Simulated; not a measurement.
## From PBEsol to G0W0: HfIN (layers cut from the bulk crystal)

How far does one-shot GW move the PBEsol gap of HfIN (layers cut from the bulk crystal)?

Calculated with an electronic-structure code; PBEsol, then G0W0 on it, plane waves, PAW.

### 1. The structure

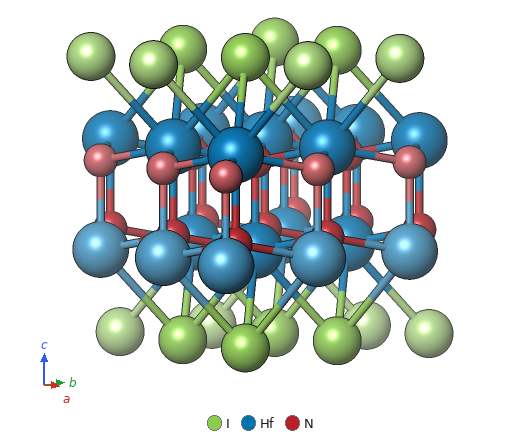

The cell as given, from the side, with the c axis up (iodine green, hafnium blue, nitrogen red). 2×2×1 cells are drawn. Some periodic images of atoms are drawn too.

The cell holds 6 atoms: 2 I, 2 Hf and 2 N. Its edges and angles: a = 3.693 Å, b = 3.693 Å, c = 41.000 Å, α = 90.0°, β = 90.0°, γ = 120.0°. It derives from HfIN. Vacuum lies along c.

The start is a generated structure, not a measured one. At the settings of the band run the largest force is still 0.11 eV/Å. Spin-orbit coupling is left out unless a step names it. The Coulomb interaction is cut off across the vacuum.

### 2. Relaxation

Gaps follow bond lengths, so the structure is brought to rest first.

This step: DFT, PBEsol-D3(BJ), plane waves, PAW; PAW set soft_1.

Input file input.yaml:

```yaml
crystal:
  lattice:
    - [3.6927611012, 0.0, 0.0]
    - [-1.8463805506, 3.1980249237, 0.0]
    - [0.0, 0.0, 41.0]
  atoms:
    - { symbol: I, position: [0.60695307, 0.39304693, 0.4156483435] }
    - { symbol: Hf, position: [0.27361974, 0.72638026, 0.4692955743] }
    - { symbol: "N", position: [0.94028641, 0.05971359, 0.4789245926] }
    - { symbol: "N", position: [0.27361974, 0.72638026, 0.5210754074] }
    - { symbol: Hf, position: [0.94028641, 0.05971359, 0.5307044257] }
    - { symbol: I, position: [0.60695307, 0.39304693, 0.5843516565] }
  periodic: [true, true, false]
kpoints:
  mp_grid: { grid: [6, 6, 1] }
hamiltonian:
  xc: pbesol
  dispersion: d3bj
  pseudopotentials: { kind: paw, paw: { folder: soft_1 }, xc_functional: pbe }
scf:
  occupations: { method: fermi_dirac, width: 0.02 }
relax:
  f_tol: 0.01
  max_steps: 100
  cell: {}
```

Started as:

```
> dft run input.yaml --threads 2 --pin off --max-ram 92160MiB --backend cuda --events-out ev --progress --plain --runs-dir out --devices 1 --max-vram 13GiB
```

Numbers of over 12 decimals in the logs are rounded to 6 here.

Log:

```text
GPUs: using 1 of 1 available (devices: 1).
Engine: dft, x86_64-unknown-linux-gnu
Pseudopotentials: kind: paw
Pseudopotential: I, paw, valence charge 17, recommended cutoff 420 eV (normal), soft_1/I.paw
Pseudopotential: Hf, paw, valence charge 26, recommended cutoff 420 eV (normal), soft_1/Hf.paw
Pseudopotential: N, paw, valence charge 5, recommended cutoff 420 eV (normal), soft_1/N.paw
Functional definition: PBEsol
  exchange = pbesol_x
  correlation = pbesol_c
device memory: the entry about to start is reckoned to put 3.4 GiB on a device that reports 54.3 GiB free (of which the cap on the GPU budget leaves the run 13.0 GiB)
GPU FFT provider: cuFFT
GPU libraries: cuBLAS 13.8.2, cuFFT 12.4.0, cuSOLVER 12.3.4
Crystal: 6 atoms, lattice volume = 484.191 Å³
Basis set: ecut = 420 eV, 9497 PW (Γ), exchange–correlation on 50×50×576 points (8 copies of the dense FFT grid, shifted against one another)
Bands: 58, of which v1, the nominal top of the filled ones, is band 48 counted from 1 (47 counted from 0)
Symmetry: 12 space group operations
Space group: P-3m1 (ITA 164), of the structure as read, at distance tolerance 7.9e-5 Å
k-points: 7 of 36
Non-local potential: I, projectors of the file, l = 0: 2, l = 1: 2, l = 2: 2, l = 3: 1
Non-local potential: Hf, projectors of the file, l = 0: 3, l = 1: 2, l = 2: 2, l = 3: 3
Non-local potential: N, projectors of the file, l = 0: 2, l = 1: 2, l = 2: 1
PAW form: soft (Blöchl's): semilocal exchange-correlation on the pseudo side does not see the compensation charge
PAW frozen core: I, regenerated for the run's functional, and the local potential with it (the file was generated under x = pbe(κ = 0.804, μ = 0.219515), c = pbe(β = 0.066725))
PAW frozen core: Hf, regenerated for the run's functional, and the local potential with it (the file was generated under x = pbe(κ = 0.804, μ = 0.219515), c = pbe(β = 0.066725))
PAW frozen core: N, regenerated for the run's functional, and the local potential with it (the file was generated under x = pbe(κ = 0.804, μ = 0.219515), c = pbe(β = 0.066725))
PAW one-centre angular grid: I, 590 points (default); XC on 64 Gauss nodes
PAW one-centre angular grid: Hf, 590 points (default); XC on 64 Gauss nodes
PAW one-centre angular grid: N, 110 points (default); XC on 64 Gauss nodes
Initial density: superposition of atomic densities (neutral atoms: chi_scale 0, normalization atom)
Initial wavefunctions: pseudopotential atomic-orbital guess
GPU buffer pool allocated for 180000 grid points (all kernels)
GPU transforms: local potential and band sums: pruned to the plane-wave sphere, on 25×25×288
Functional: x = pbesol(κ = 0.804, μ = 0.123457), c = pbesol(β = 0.046)
SCF iter   1: F=—  HF=-46836.254382 eV  |F-HF|=—  |Δ(HF+E_count)|=         —  Δρ=5.92e-2  dr2=2.78e1  ethr=3.10e-3  ⟨swp⟩=11.4  Hψ=2183  notcnv=0  defer=1
preconditioner: auto → LDOS  [insulator: Δε(μ)=0.114 eV  Ē_g=12.746 eV  σ=0.020 eV  W_gap=0.89  n_scr=80 (ndim 8)  ℏωp=13.1 eV  f_vac=0.739  D(μ)=0.58/eV (n_scr^D=6)  ε∞_Penn≈2.1  β→1.0]
SCF iter   2: F=—  HF=-46849.836153 eV  |F-HF|=—  |Δ(HF+E_count)|=    1.36e1  Δρ=1.21e-1  dr2=1.06e2  ethr=3.10e-3  ⟨swp⟩=6.9  Hψ=1218  notcnv=0  defer=18  recentre
SCF iter   3: F=—  HF=-46829.962306 eV  |F-HF|=—  |Δ(HF+E_count)|=    1.99e1  Δρ=1.16e-2  dr2=1.12e0  ethr=3.10e-3  ⟨swp⟩=5.6  Hψ=1305  notcnv=0  defer=21
SCF iter   4: F=—  HF=-46829.742675 eV  |F-HF|=—  |Δ(HF+E_count)|=   2.20e-1  Δρ=3.83e-3  dr2=3.62e-1  ethr=1.17e-3  ⟨swp⟩=4.6  Hψ=928  notcnv=0  defer=22
SCF iter   5: F=—  HF=-46829.814992 eV  |F-HF|=—  |Δ(HF+E_count)|=   7.23e-2  Δρ=4.01e-3  dr2=8.85e-1  ethr=3.77e-4  ⟨swp⟩=6.6  Hψ=1213  notcnv=0  defer=25  recentre
SCF iter   6: F=—  HF=-46829.684669 eV  |F-HF|=—  |Δ(HF+E_count)|=   1.30e-1  Δρ=1.37e-3  dr2=4.33e-2  ethr=3.77e-4  ⟨swp⟩=5.6  Hψ=919  notcnv=0  defer=29
SCF iter   7: F=—  HF=-46829.678331 eV  |F-HF|=—  |Δ(HF+E_count)|=   6.34e-3  Δρ=7.38e-4  dr2=4.47e-3  ethr=4.51e-5  ⟨swp⟩=4.7  Hψ=782  notcnv=0  defer=26
SCF iter   8: F=—  HF=-46829.677631 eV  |F-HF|=—  |Δ(HF+E_count)|=   7.00e-4  Δρ=1.73e-4  dr2=9.25e-5  ethr=4.66e-6  ⟨swp⟩=3.4  Hψ=899  notcnv=0  defer=26
SCF iter   9: F=—  HF=-46829.677934 eV  |F-HF|=—  |Δ(HF+E_count)|=   3.03e-4  Δρ=1.01e-4  dr2=4.97e-5  ethr=9.64e-8  ⟨swp⟩=3.3  Hψ=878  notcnv=0  defer=26
SCF iter  10: F=—  HF=-46829.677955 eV  |F-HF|=—  |Δ(HF+E_count)|=   2.11e-5  Δρ=4.00e-5  dr2=6.10e-6  ethr=5.18e-8  ⟨swp⟩=3.7  Hψ=868  notcnv=0  defer=26
SCF iter  11: F=—  HF=-46829.677955 eV  |F-HF|=—  |Δ(HF+E_count)|=   3.92e-7  Δρ=9.09e-6  dr2=4.13e-7  ethr=6.36e-9  ⟨swp⟩=3.0  Hψ=830  notcnv=0  defer=26
SCF iter  12: F=-46829.677955 eV  HF=-46829.677955 eV  |F-HF|=1.51e-8  |Δ(HF+E_count)|=   2.10e-7  Δρ=2.64e-6  dr2=3.29e-8  ethr=1.04e-10  ⟨swp⟩=7.9  Hψ=2130  notcnv=0
SCF 1 converged in 12 iterations: F = -46829.677955 eV  dr2 = 3.29e-8
  greatest PAW one-centre occupation: 0.999 electrons in one spin orbital (limit 2), on the I atom at site 5 (counted from 0), in its partial waves of l = 2
relax step   1: F+E_penalty+E_count = -46829.67795527 eV  Δ(F+E_penalty+E_count) = +0.000e0 eV  max|allowed force component| = 3.018e-1 eV/Å  Δτ_max = 0.0000 Å  P = -4.304 N/m  Ω = 484.191 Å³  fix = [c, alpha, beta]  reactions: c +0.000 N/m  (12 SCF iters, dr2 threshold 1.00e-7 eV, accepted)
[...]
relax step   2: F+E_penalty+E_count = -46829.69657724 eV  Δ(F+E_penalty+E_count) = -1.862e-2 eV  max|allowed force component| = 5.145e-1 eV/Å  Δτ_max = 0.1010 Å  P = +0.893 N/m  Ω = 472.002 Å³  energy of the carried Pulay correction = +2.851e-3 eV  fix = [c, alpha, beta]  reactions: c +0.000 N/m  (8 SCF iters, dr2 threshold 6.00e-7 eV, accepted)
[...]
relax step   3: F+E_penalty+E_count = -46829.73240612 eV  Δ(F+E_penalty+E_count) = -3.583e-2 eV  max|allowed force component| = 1.180e-1 eV/Å  Δτ_max = 0.0784 Å  P = -0.020 N/m  Ω = 471.209 Å³  energy of the carried Pulay correction = +3.039e-3 eV  fix = [c, alpha, beta]  reactions: c -0.000 N/m  (7 SCF iters, dr2 threshold 6.00e-7 eV, accepted)
[...]
relax step   4: F+E_penalty+E_count = -46829.73354748 eV  Δ(F+E_penalty+E_count) = -1.141e-3 eV  max|allowed force component| = 3.291e-2 eV/Å  Δτ_max = 0.0058 Å  P = -0.131 N/m  Ω = 471.404 Å³  energy of the carried Pulay correction = +2.993e-3 eV  fix = [c, alpha, beta]  reactions: c -0.000 N/m  (5 SCF iters, dr2 threshold 6.00e-7 eV, accepted)
[...]
relax step   5: F+E_penalty+E_count = -46829.73383004 eV  Δ(F+E_penalty+E_count) = -2.826e-4 eV  max|allowed force component| = 1.014e-2 eV/Å  Δτ_max = 0.0026 Å  P = -0.013 N/m  Ω = 470.789 Å³  energy of the carried Pulay correction = +3.139e-3 eV  fix = [c, alpha, beta]  reactions: c -0.000 N/m  (6 SCF iters, dr2 threshold 6.77e-8 eV, accepted)
[...]
relax step   6: F+E_penalty+E_count = -46829.73384555 eV  Δ(F+E_penalty+E_count) = -1.550e-5 eV  max|allowed force component| = 2.511e-3 eV/Å  Δτ_max = 0.0005 Å  P = +0.012 N/m  Ω = 470.747 Å³  energy of the carried Pulay correction = +3.149e-3 eV  fix = [c, alpha, beta]  reactions: c +0.000 N/m  (5 SCF iters, dr2 threshold 6.43e-9 eV, accepted)
[...]
relax step   7: F+E_penalty+E_count = -46829.73118158 eV  Δ(F+E_penalty+E_count) = +2.664e-3 eV  max|allowed force component| = 2.563e-3 eV/Å  Δτ_max = 0.0000 Å  P = -0.030 N/m  Ω = 470.747 Å³  fix = [c, alpha, beta]  reactions: c -0.000 N/m  stress off target by 3.00e-2 N/m on what of the cell is left free  SCF on the basis re-selected at this cell (its energy is not comparable with the rows above)  (8 SCF iters)
basis re-selected at this cell: Δ(F+E_penalty+E_count) = +2.664e-3 eV, ΔP = -0.042 N/m vs the last step (what re-selecting the basis moved, of the pressure what is left beyond the Pulay correction that the steps carried, after the strain that the cell walked since its last selection, with what the two solves' SCF thresholds leave and, on support functions, any second-order correction that the steps lacked; it is no m [...]
SCF converged after 8 iterations
Free energy (F): -46829.731182 eV
Harris-Foulkes:  -46829.731182 eV  (|F-HF|=5.24e-10)
Internal energy: -46829.731182 eV  (E = F + TS)
E sigma→0 (E₀):  -46829.731182 eV
Fermi energy:    -4.469885 eV
--- Per-component energies (eV) ---
  E_band       = -2502.365029
  E_kinetic    = 1393.744208
  E_local      = -569250.336105  (includes V_loc(G=0)·N_el)
  E_nonlocal   = 443.394958
  E_hartree    = 283310.476090
  E_xc         = -862.969164
  E_vxc        = -883.240556  (∫ρ·V_xc dr)
  E_paw        = -24809.380189  (= ΣΔE_a)
  E_vpaw       = -826.876474  (= ΣTr[D̂ρ^β])
  E_aug_tail   = -0.003148  (compensation charges beyond the density's cutoff)
  E_ewald      = 262943.558134
  E_disp       = -1.598547  (pairwise vdW)
  E_core_change = 3.382582  (= ΣΔE_core)
  E_smearing   = -0.000000  (= −TS)
  E_closure    = 0.000000  (closes the sum)
  Σ components = -46829.731182   (vs F -46829.731182, Δ=0.00e0)
--- Forces (eV/Å), atoms counted from 1 ---
  atom   1  I      0.00000000    -0.00000000    -0.00036408
  atom   2  Hf     0.00000000    -0.00000000    -0.00256322
  atom   3  N      0.00000000     0.00000000     0.00213041
  atom   4  N      0.00000000    -0.00000000    -0.00213041
  atom   5  Hf    -0.00000000     0.00000000     0.00256322
  atom   6  I      0.00000000     0.00000000     0.00036408
  max |Σ_I F_I| component: 4.16e-17 eV/Å
--- 2D stress c σ (N/m, compression-positive) ---
       -0.030013       0.000000       0.000000
       -0.000000      -0.030013       0.000000
        0.000000       0.000000      -0.000000
  P = ½ c Tr σ = -0.0300 N/m
--- Band table (eV; the first three rows and the last of 7) ---
  k-point 0: bands = [... 44 lower, -5.0645, -5.0645, -4.9121, -4.9121, -2.8013, -2.7281, -2.7281, -1.5990 (-1.5990°), ... 6 higher]
  k-point 1: bands = [... 44 lower, -6.5985, -5.6847, -5.6311, -5.3574, -2.5663, -2.4348, -1.9230, -1.2077 (-1.2076°), ... 6 higher]
  k-point 2: bands = [... 44 lower, -7.3323, -6.3527, -6.3359, -6.0690, -2.2285, -2.1818, -1.7970, -1.1926, ... 6 higher]
  k-point 6: bands = [... 44 lower, -8.0793, -7.2516, -7.2516, -6.2043, -4.0277, -2.7021, -1.4469, -1.4469, ... 6 higher]
  ° read free of the cell's end (the report's vacuum.weakly_bound_levels)
--- Relaxed structure (6 steps of the walk, 6 accepted, 1 SCFs on fresh bases) ---
  F+E_penalty+E_count = -46829.73118158 eV   max|allowed force component| = 2.563e-3 eV/Å   (the final SCF, on the basis selected at the relaxed cell)
  cell:  # Å, volume = 470.7470 Å³
    - [3.641133, 0.0, 0]
    - [-1.820566, 3.153314, 0]
    - [0, 0, 41.0]
  atoms:
    - { symbol: I, position: [0.606953, 0.393047, 0.416195] }
    - { symbol: Hf, position: [0.27361974, 0.72638026, 0.469157] }
    - { symbol: N, position: [0.940286, 0.059714, 0.478810] }
    - { symbol: N, position: [0.27361974, 0.72638026, 0.521190] }
    - { symbol: Hf, position: [0.940286, 0.059714, 0.530843] }
    - { symbol: I, position: [0.606953, 0.393047, 0.583805] }
```

Run time: 24 s. Hardware: 1 × NVIDIA H100 80GB HBM3 (shared by 6 runs) with 2 threads of AMD EPYC 7R13 (Zen 3), shared host; peak memory 1.1 GiB.

The steps of the relaxation:

```csv
step,energy less that of the first step (eV),largest force component (eV/Å),volume (Å³)
1,0.0000,0.3018,484.19
2,-0.0186,0.5145,472.00
3,-0.0545,0.1180,471.21
4,-0.0556,0.0329,471.40
5,-0.0559,0.0101,470.79
6,-0.0559,0.0025,470.75
7*,-0.0532,0.0026,470.75
```

Relaxation steps marked * repeat the geometry before them on a plane-wave basis chosen anew for their cell, so energy and pressure can jump there.

Forces are held to the 12 operations that the run works with; a distortion that breaks them can't arise in this run.

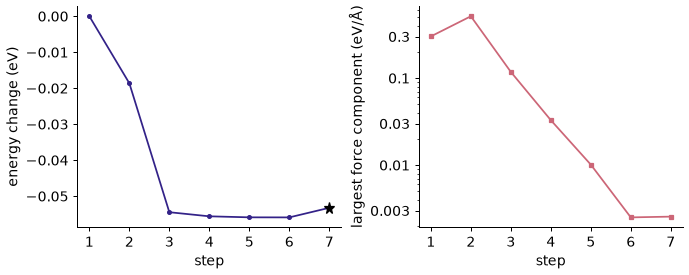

Energy and largest force along the relaxation. Stars mark steps on a basis chosen anew.

```csv
cell as run,before,after,change
a (Å),3.693,3.641,-1.4 %
b (Å),3.693,3.641,-1.4 %
```

The atoms that moved most (Å, along periodic axes as changes of fractional coordinates times the final cell, across vacuum about the mean position):

```csv
atom,dx,dy,dz,length
I1,0.000,0.000,0.022,0.022
I6,0.000,0.000,-0.022,0.022
Hf5,0.000,0.000,0.006,0.006
Hf2,0.000,0.000,-0.006,0.006
```

Final coordinates:

```xyz
6
Lattice="3.6411 0.0000 0.0000 -1.8206 3.1533 0.0000 0.0000 0.0000 41.0000" Properties=species:S:1:pos:R:3
I     1.4944    1.2394   17.0640
Hf   -0.3261    2.2905   19.2354
N     3.3150    0.1883   19.6312
N    -0.3261    2.2905   21.3688
Hf    3.3150    0.1883   21.7646
I     1.4944    1.2394   23.9360
```

### 3. Bands along the symmetry lines

Levels along a band path, at the cheap level, show where the edges lie and whether the meshes to come will hold them.

This step: DFT, PBEsol, plane waves, PAW; PAW set soft_1.

The cell differs from the one that the last finished run ended in (c 41.000 → 36.900 Å).

Input file input.yaml:

```yaml
crystal:
  lattice:
    - [3.6411327964, 0.0, 0.0]
    - [-1.8205663982, 3.1533135003, 0.0]
    - [0.0, 0.0, 36.9]
  atoms:
    - { symbol: I, position: [0.6069530733, 0.3930469267, 0.406882821] }
    - { symbol: Hf, position: [0.27361974, 0.72638026, 0.4657295367] }
    - { symbol: "N", position: [0.9402864067, 0.0597135933, 0.4764556396] }
    - { symbol: "N", position: [0.27361974, 0.72638026, 0.5235443604] }
    - { symbol: Hf, position: [0.9402864067, 0.0597135933, 0.5342704633] }
    - { symbol: I, position: [0.6069530733, 0.3930469267, 0.593117179] }
  periodic: [true, true, false]
kpoints:
  mp_grid: { grid: [6, 6, 1] }
  band_path:
    path:
      - [0, 0, 0]
      - [0.5, 0, 0]
      - [0.3333333333333, 0.3333333333333, 0]
      - [0, 0, 0]
    npoints: 10
hamiltonian:
  xc: pbesol
  pseudopotentials: { kind: paw, paw: { folder: soft_1 }, xc_functional: pbe }
scf:
  occupations: { method: fermi_dirac, width: 0.02 }
  n_extra_bands: 6
output:
  eigenvalues: true
  forces: true
  stress: true
  write_density: true
  write_potential: true
  elf: true
  volumetric_format: npy
```

Log:

```text
[...]
GPUs: using 1 of 1 available (devices: 1).
[...]
GPU FFT provider: cuFFT
GPU libraries: cuBLAS 13.8.2, cuFFT 12.4.0, cuSOLVER 12.3.4
Crystal: 6 atoms, lattice volume = 423.672 Å³
Basis set: ecut = 420 eV, 8163 PW (Γ), exchange–correlation on 50×50×500 points (8 copies of the dense FFT grid, shifted against one another)
Bands: 54, of which v1, the nominal top of the filled ones, is band 48 counted from 1 (47 counted from 0)
Symmetry: 12 space group operations
[...]
k-points: 7 of 36
[...]
GPU buffer pool allocated for 156250 grid points (all kernels)
[...]
SCF iter   1: F=—  HF=-46834.827197 eV  |F-HF|=—  |Δ(HF+E_count)|=         —  Δρ=6.36e-2  dr2=2.88e1  ethr=3.10e-3  ⟨swp⟩=11.6  Hψ=2025  notcnv=0
[...]
SCF iter  13: F=-46828.132770 eV  HF=-46828.132770 eV  |F-HF|=1.24e-8  |Δ(HF+E_count)|=   7.89e-9  Δρ=2.47e-6  dr2=1.99e-8  ethr=1.04e-10  ⟨swp⟩=29.3  Hψ=4872  notcnv=0
SCF 1 converged in 13 iterations: F = -46828.132770 eV  dr2 = 1.99e-8
[...]
NSCF: frozen V_eff on 31 k-points
SCF converged after 13 iterations
Free energy (F): -46828.132770 eV
[...]
Internal energy: -46828.132770 eV  (E = F + TS)
E sigma→0 (E₀):  -46828.132770 eV
Fermi energy:    -4.469896 eV
[...]
--- Forces (eV/Å), atoms counted from 1 ---
  atom   1  I      0.00000000     0.00000000    -0.11063323
  atom   2  Hf    -0.00000000     0.00000000    -0.05135812
  atom   3  N      0.00000000    -0.00000000    -0.00959430
  atom   4  N      0.00000000     0.00000000     0.00959430
  atom   5  Hf    -0.00000000    -0.00000000     0.05135812
  atom   6  I      0.00000000    -0.00000000     0.11063323
  max |Σ_I F_I| component: 6.48e-17 eV/Å
--- 2D stress c σ (N/m, compression-positive) ---
        2.251721       0.000000       0.000000
        0.000000       2.251721       0.000000
        0.000000       0.000000       0.000000
  P = ½ c Tr σ = 2.2517 N/m
--- Band table (eV; the first three rows and the last of 7) ---
  k-point 0: bands = [... 44 lower, -5.0645, -5.0645, -4.9121, -4.9121, -2.8013, -2.7281, -2.7281, -1.5991, ... 2 higher]
  k-point 1: bands = [... 44 lower, -6.5986, -5.6847, -5.6311, -5.3575, -2.5663, -2.4348, -1.9230, -1.2076, ... 2 higher]
  k-point 2: bands = [... 44 lower, -7.3323, -6.3528, -6.3359, -6.0691, -2.2285, -2.1818, -1.7971, -1.1927, ... 2 higher]
  k-point 6: bands = [... 44 lower, -8.0793, -7.2516, -7.2516, -6.2044, -4.0277, -2.7021, -1.4469, -1.4469, ... 2 higher]
```

It took 14 s on 1 × NVIDIA H100 80GB HBM3 (shared by 6 runs) with 2 threads; peak memory 1.1 GiB; 11 s of CPU time.

Reading the cycles: dr2 is the Hartree energy of the density residual (eV), the measure of convergence; HF is the Harris–Foulkes estimate of the energy, which meets the free energy F at convergence.

Numbers from this step:

- filled bands: 48
- gap: 0.8845 eV
- valence top at: Γ
- conduction bottom at: K
- least direct gap: 2.111 eV
- cell height: 36.9 Å
- thickness between outer atoms: 6.872 Å
- ionisation potential (top face): 4.912 eV
- electron affinity (top face): 4.028 eV

The gap is indirect, with the least direct gap 1.23 eV higher.

The electronic bands at the labelled points (eV, zero at the top of the highest nominally filled band):

```csv
point,band 45,band 46,band 47,band 48,band 49,band 50,band 51,band 52
Γ,-0.15,-0.15,0.00,0.00,2.11,2.18,2.18,3.31
M,-2.01,-1.72,-1.62,-1.52,1.97,2.89,3.20,3.41
K,-3.17,-2.34,-2.34,-1.29,0.88,2.21,3.47,3.47
Γ,-0.15,-0.15,0.00,0.00,2.11,2.18,2.18,3.31
```

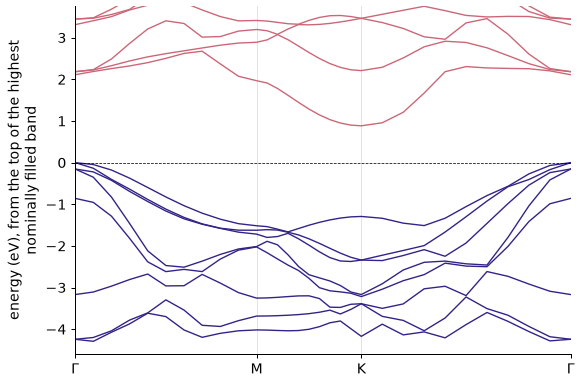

Electronic bands along the path; lines of filled and empty bands in two colours.

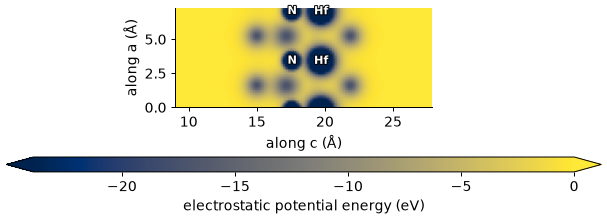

Electrostatic potential energy in the ca plane at fractional y = 0.060, with atoms of N and Hf within 0.2 Å of it. With pseudopotentials it is smooth inside the atoms' cores, unlike the true potential. The far vacuum is left out of the map.

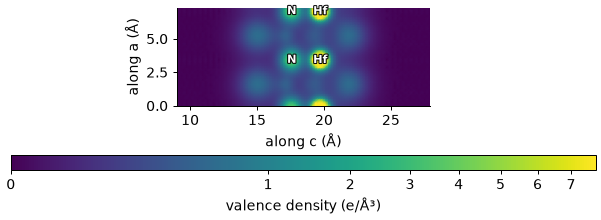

Valence density in the ca plane at fractional y = 0.060, with atoms of N and Hf within 0.2 Å of it. It is the smooth field of the valence electrons, not physical close to the nuclei. The colour scale is stretched toward low values. The far vacuum is left out of the map.

(Part 1 of 2 ends here.)

[Paths, hosts, dates, memory and timing lines, banners, echoed tables and standing remarks are left out of the program output.]

[Logs are printed without paths, hosts, clocks, repeated set-up lines and the standing remarks that a program may print on its own settings, such as how far it seeks lower states.]

[Runs of the session that timed out or met a known fault of the program may be left out.]

[Cells called generated may have been cut or substituted from an entry of the Crystallography Open Database or the Materials Project.]

[Hosts, paths, dates, database ids (printed as entryN), source tags and the programs' standing remarks are cut or masked in the printed files.]
